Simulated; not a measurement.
NaFeAs

```yaml
crystal:
  lattice:
    - [3.78763, 0.00000, 0.00000]
    - [0.00000, 3.78763, 0.00000]
    - [0.00000, 0.00000, 7.45063]
  atoms:
    - { symbol: Na, position: [0.00000, 0.50000, 0.35331] }
    - { symbol: Na, position: [0.50000, 0.00000, 0.64669] }
    - { symbol: Fe, position: [0.00000, 0.00000, 0.00000] }
    - { symbol: Fe, position: [0.50000, 0.50000, 0.00000] }
    - { symbol: As, position: [0.50000, 0.00000, 0.19674] }
    - { symbol: As, position: [0.00000, 0.50000, 0.80326] }
```

Space group P4/nmm; a structure from a database of computed crystals, not necessarily the ambient phase; the SCF solution may not be the lowest one; the program warned that another magnetic order may lie lower; spin-polarised.

Computed with DFT PBE, scalar-relativistic, plane waves, PAW.

In a PAW calculation such maps are meaningful between the atoms, not at the nuclei.

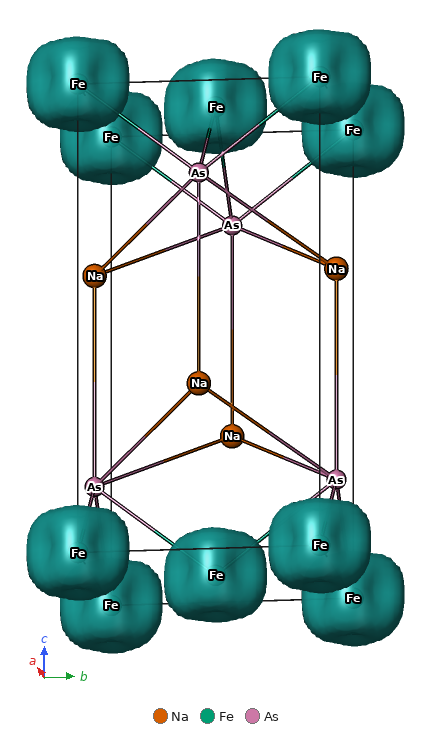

Figure 1. Isosurfaces of the spin density (up minus down) at +0.15 (teal) and −0.15 e/Å³ (pink), seen at an oblique angle. Sticks mark near contacts.

> Where is the spin, and how is it ordered?

The spin density sits on Fe: +1.3 μB (×2) in one cell of 6 atoms, with smaller moments on As (up to −0.05 μB): parallel moments (a ferromagnetic arrangement) in this solution. The cell of the calculation (6 atoms) carries 2.7 μB of net spin moment. Only one sign reaches the isovalue.

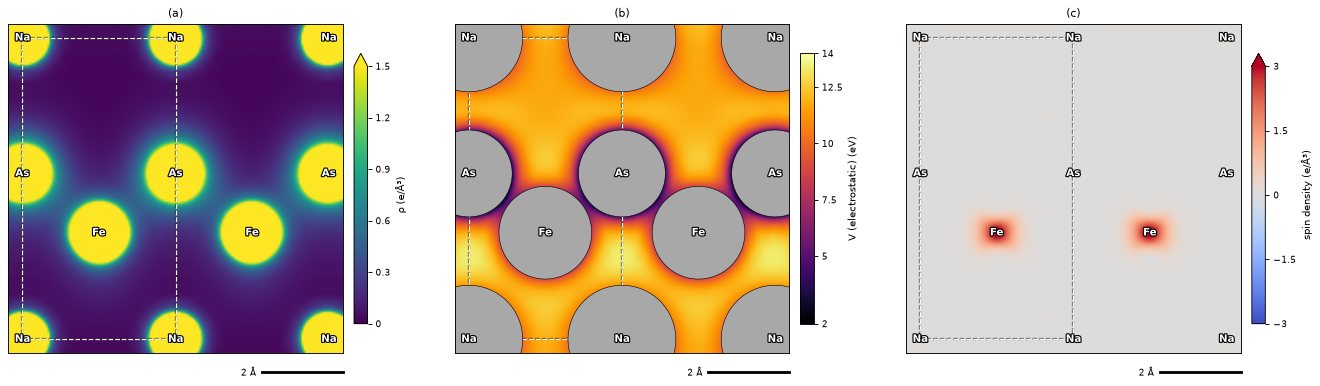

Figure 2. (a) valence charge density (pseudo); (b) electrostatic potential energy of an electron; (c) magnetisation density (up minus down) on the (100) plane of the conventional cell. Grey discs cover the atomic cores in the potential map.

> Read the bonding off the picture.

- The section cuts through Na, Fe and As sites.
- Fe–As (2.39 Å): the density is about 0.48 e/Å³ at the midpoint.
- Na–As (3.35 Å): ρ is about 0.11 e/Å³ halfway.
- Between the atoms the lowest density in this plane is 0.02 e/Å³.
- Outside the cores the potential energy rises away from the atoms and is highest about 2.0 Å from the nearest atoms; its zero is arbitrary.

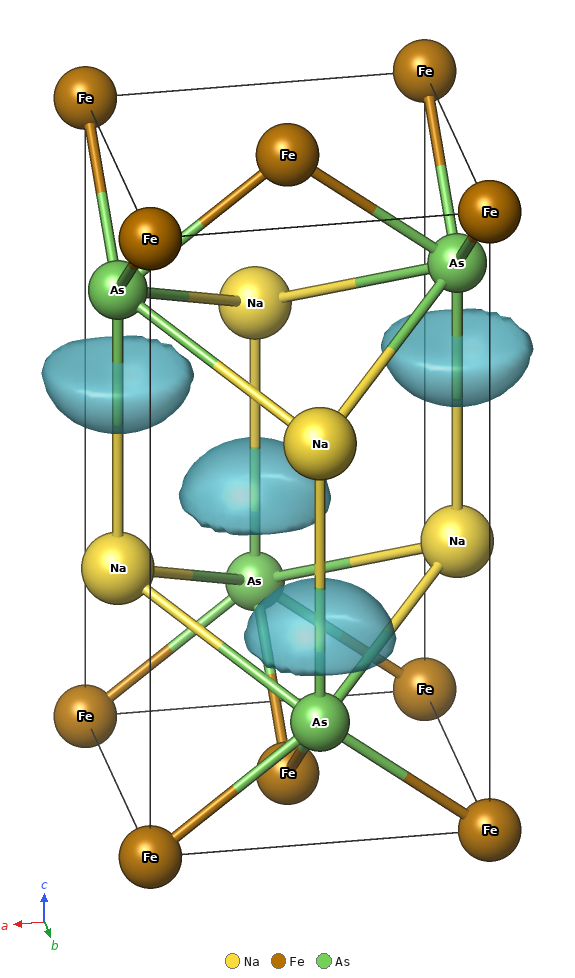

Figure 3. Isosurface of the ELF at 0.75 (cyan), seen at an oblique angle. Only the valence region is drawn (cores and ρ < 0.01 e/Å³ removed). Sticks mark near contacts.

> Describe the localisation domains.

The ELF exceeds this value in two lobes of the valence shell of As pointing towards Na, counted in one cell of 6 atoms. Any copies at cell faces, edges or corners count once. Profiles from the grid: Fe–As (2.39 Å): the ELF is about 0.45 at the midpoint. Na–As (2.92 Å): the ELF is about 0.40 at the midpoint.

Timing: the run behind this (6 atoms in its input) took 16 s on 2 threads of AMD EPYC 9B45 (Zen 5), with a peak memory of 0.85 GiB. The command was `dft run input.yaml --threads 2 --pin off --max-ram 5120MiB --backend cpu --events-out ev --progress --plain --runs-dir out`. The host was shared with other jobs. The program was a development build.
